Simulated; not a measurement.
# CH6AlFOSi: one molecule under many settings, part 2 of 2

Gaussian basis; the settings change from run to run. Earlier steps stand in the parts before.

## Step 9: r2SCAN0/ANO-RCC-VTZP

Set apart from the defaults: density fitting with cc-pVTZ-jkfit, high accuracy, the search for lower states set to light.

Input file in.yaml:

```yaml
crystal:
  periodic: [false, false, false]
  atoms:
    - {symbol: C, position_ang: [-1.432329, 0.658058, -1.232711]}
    - {symbol: Al, position_ang: [0.273368, -0.290531, -1.106514]}
    - {symbol: Si, position_ang: [1.353840, -0.504879, 1.118154]}
    - {symbol: O, position_ang: [0.269923, -0.634716, 2.352328]}
    - {symbol: F, position_ang: [2.240308, 0.828307, 1.328544]}
    - {symbol: H, position_ang: [-1.700844, 0.912290, -2.260688]}
    - {symbol: H, position_ang: [-1.435432, 1.578775, -0.641038]}
    - {symbol: H, position_ang: [-2.236747, 0.028635, -0.832458]}
    - {symbol: H, position_ang: [0.943175, -0.939097, -2.396818]}
    - {symbol: H, position_ang: [2.275557, -1.648538, 1.344647]}
    - {symbol: H, position_ang: [-0.485419, -0.045302, 2.347153]}
basis:
  gaussian: {orbitals: ANO-RCC-VTZP, fitting: {mean_field: cc-pVTZ-jkfit}}
hamiltonian: {xc: {name: r2SCAN0}}
accuracy: high
scf: {lower_state_search: light}
```

Command:

```
$ dft run in.yaml --threads 4 --pin off --events-out ev --progress --plain --max-ram 10444MiB
```

What it wrote:

```text
Functional definition: r2SCAN0
  name "r2SCAN0"
  cite "Bursch, Neugebauer, Ehlert & Grimme, J. Chem. Phys. 156, 134105 (2022) doi:10.1063/5.0086040"
  cite "Furness, Kaplan, Ning, Perdew & Sun, J. Phys. Chem. Lett. 11, 8208 (2020) doi:10.1021/acs.jpclett.0c02405"
  cite "Furness, Kaplan, Ning, Perdew & Sun, J. Phys. Chem. Lett. 11, 9248 (2020) doi:10.1021/acs.jpclett.0c03077"
  parent r2scan
  parameter a = 0.25
  parameter k0 = 0.174
  parameter k1 = 0.065
  parameter a1 = 4.9479
  exchange = (1 - a)*r2scan_x(k0 = k0, k1 = k1, a1 = a1) + a*exact_x
  correlation = r2scan_c
659 factors; integrals over basis functions are off by at most 1.2e0 eV
mean field evaluation 1: about -20396.7498 eV, gradient 7.5e1 eV
mean field evaluation 2: about -20385.4101 eV, gradient 1.0e2 eV
mean field evaluation 4: about -20406.9848 eV, gradient 5.4e0 eV
mean field evaluation 8: about -20407.0449 eV, gradient 1.1e-1 eV
mean field evaluation 16: about -20407.0449 eV, gradient 2.9e-6 eV
mean field -20407.04487791 eV, -749.9450668713 hartree, gradient 2.7e-8 eV, S^2 0.000000; 0 other end points of the search recorded, 0 dependent functions left out
reference -20407.04487962 eV, -749.9450669343 hartree; 28, 28 occupied and 214, 214 virtual orbitals, 659 factors
Total energy: -20407.04487962 eV, -749.9450669343 hartree
Relativity: scalar
```

Wall time 13 s (4 threads of Arm Neoverse V2, shared host); peak memory 0.6 GiB.

## Step 10: r2SCAN/6-31G

Set apart from the defaults: charge -1, multiplicity 2, coordinates scaled by 1.12, a grid of angular degree 11, D3(BJ) dispersion.

Input file in.yaml:

```yaml
crystal:
  periodic: [false, false, false]
  atoms:
    - {symbol: C, position_ang: [-1.604208, 0.737025, -1.380637]}
    - {symbol: Al, position_ang: [0.306172, -0.325395, -1.239295]}
    - {symbol: Si, position_ang: [1.516301, -0.565465, 1.252332]}
    - {symbol: O, position_ang: [0.302314, -0.710882, 2.634607]}
    - {symbol: F, position_ang: [2.509145, 0.927704, 1.487969]}
    - {symbol: H, position_ang: [-1.904945, 1.021765, -2.531971]}
    - {symbol: H, position_ang: [-1.607684, 1.768228, -0.717962]}
    - {symbol: H, position_ang: [-2.505156, 0.032071, -0.932352]}
    - {symbol: H, position_ang: [1.056356, -1.051789, -2.684436]}
    - {symbol: H, position_ang: [2.548624, -1.846363, 1.506005]}
    - {symbol: H, position_ang: [-0.543670, -0.050738, 2.628812]}
basis:
  gaussian: {orbitals: 6-31G, final_grid: {core_spheres: 5, valence_spheres: 4, degree: 11}}
total_charge: -1
magnetization: {spin_polarized: true, initial_magnetization: 1}
hamiltonian: {xc: {name: r2SCAN}, dispersion: d3bj}
output: {forces: true}
```

The command is unchanged.

What it wrote:

```text
Warning: the engine holds no damping parameters fitted to this dispersion correction and functional, so the run takes those fitted to r2scan beside the three-body term, which d3bj leaves out (hamiltonian.dispersion, under Limitations)
Functional definition: r2SCAN
  name "r2SCAN"
  cite "Furness, Kaplan, Ning, Perdew & Sun, J. Phys. Chem. Lett. 11, 8208 (2020) doi:10.1021/acs.jpclett.0c02405"
  cite "Furness, Kaplan, Ning, Perdew & Sun, J. Phys. Chem. Lett. 11, 9248 (2020) doi:10.1021/acs.jpclett.0c03077"
  parent r2scan
  parameter k0 = 0.174
  parameter k1 = 0.065
  parameter a1 = 4.9479
  exchange = r2scan_x(k0 = k0, k1 = k1, a1 = a1)
  correlation = r2scan_c
747 factors; integrals over basis functions are off by at most 2.3e-4 eV
mean field evaluation 1: about -20362.1958 eV, gradient 2.8e1 eV
mean field evaluation 2: about -20349.0176 eV, gradient 5.7e1 eV
mean field evaluation 4: about -20366.3013 eV, gradient 4.4e0 eV
mean field evaluation 8: about -20366.4217 eV, gradient 8.9e-2 eV
mean field evaluation 16: about -20366.4218 eV, gradient 2.3e-4 eV
mean field -20366.42183208 eV, -748.4521974725 hartree, gradient 7.7e-5 eV, S^2 0.760863; 1 other end points of the search recorded, 0 dependent functions left out
the calculation of the forces begins
reference -20366.42185270 eV, -748.4521982303 hartree; 29, 28 occupied and 36, 37 virtual orbitals, 747 factors
Total energy: -20366.48173274 eV, -748.4543987811 hartree
Atom 0 at    -1.604208     0.737025    -1.380637 Å, force    -1.422356     0.597374     0.335962 eV/Å
Atom 1 at     0.306172    -0.325395    -1.239295 Å, force    -0.221404    -0.061818     0.007008 eV/Å
Atom 2 at     1.516301    -0.565465     1.252332 Å, force    -0.409849     0.160782    -1.090363 eV/Å
Atom 3 at     0.302314    -0.710882     2.634607 Å, force    -1.184116     1.940851    -0.372379 eV/Å
Atom 4 at     2.509145     0.927704     1.487969 Å, force    -0.737321    -1.274488     0.421269 eV/Å
Atom 5 at    -1.904945     1.021765    -2.531971 Å, force     0.744502    -0.599540     2.746870 eV/Å
Atom 6 at    -1.607684     1.768228    -0.717962 Å, force    -0.060598    -2.415722    -1.663552 eV/Å
Atom 7 at    -2.505156     0.032071    -0.932352 Å, force     2.042925     1.723451    -1.149730 eV/Å
Atom 8 at     1.056356    -1.051789    -2.684436 Å, force    -0.495115     0.494835     1.098540 eV/Å
Atom 9 at     2.548624    -1.846363     1.506005 Å, force    -0.979167     1.335197     0.114795 eV/Å
Atom 10 at    -0.543670    -0.050738     2.628812 Å, force     2.722498    -1.900922    -0.448421 eV/Å
Dipole moment:    -0.338600     0.217567     0.661873 e Å
```

Run time: 1.3 s. Hardware: 4 threads of Arm Neoverse V2, shared host.

Largest force 3.351 eV/Å, ⟨S²⟩ 0.761.

## Step 11: All runs side by side

| level | charge | multiplicity | geometry | functions | energy (eV) | time |
| --- | --- | --- | --- | --- | --- | --- |
| RPBE/x2c-TZVPPall | 0 | 1 | shaken | 261 | -20409.874 | 1.8 s |
| wB97M-V/pcseg-2 | 0 | 1 | relaxed | 242 | -20376.062 | 6 s |
| PBE0/6-31G* | 0 | 1 | shaken, point charge | 95 | -20358.336 | 3.5 s |
| B97M-V/6-31G | 0 | 1 | shaken | 65 | -20364.794 | 3 s |
| r2SCAN50/6-31++G** | 0 | 1 | relaxed | 139 | -20369.418 | 8.5 s |
| r2SCANh/def2-mTZVP | 0 | 1 | relaxed | 124 | -20373.688 | 1.9 s |
| wB97M-V/6-31G | 0 | 1 | relaxed, point charge | 65 | -20368.400 | 3.9 s |
| r2SCAN0/ANO-RCC-VTZP | 0 | 1 | relaxed | 242 | -20407.045 | 13 s |
| r2SCAN/6-31G | -1 | 2 | scaled | 65 | -20366.482 | 1.3 s |

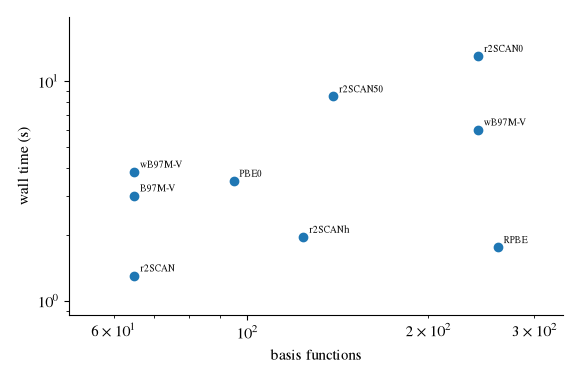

Wall time against the number of basis functions (shared host).

## Step 12: Results

The summary covers parts 1 to 2.

| quantity | value |
| --- | --- |
| runs | 9 |
| quickest | r2SCAN/6-31G, 1.3 s |
| slowest | r2SCAN0/ANO-RCC-VTZP, 13 s |
| spread of total energies, same state and geometry | 37.6 eV |

What this shows: Run time spans a factor of 10, from r2SCAN/6-31G to r2SCAN0/ANO-RCC-VTZP. The jobs differ in tasks and options as well as level. Total energies at one charge and spin differ by 38 eV between levels, so only differences within one level mean anything. Some of these runs are scalar-relativistic and others not, which shifts the totals of all-electron atoms past neon by several eV an atom and more; core potentials, where a basis has them, take the core out of the total altogether.
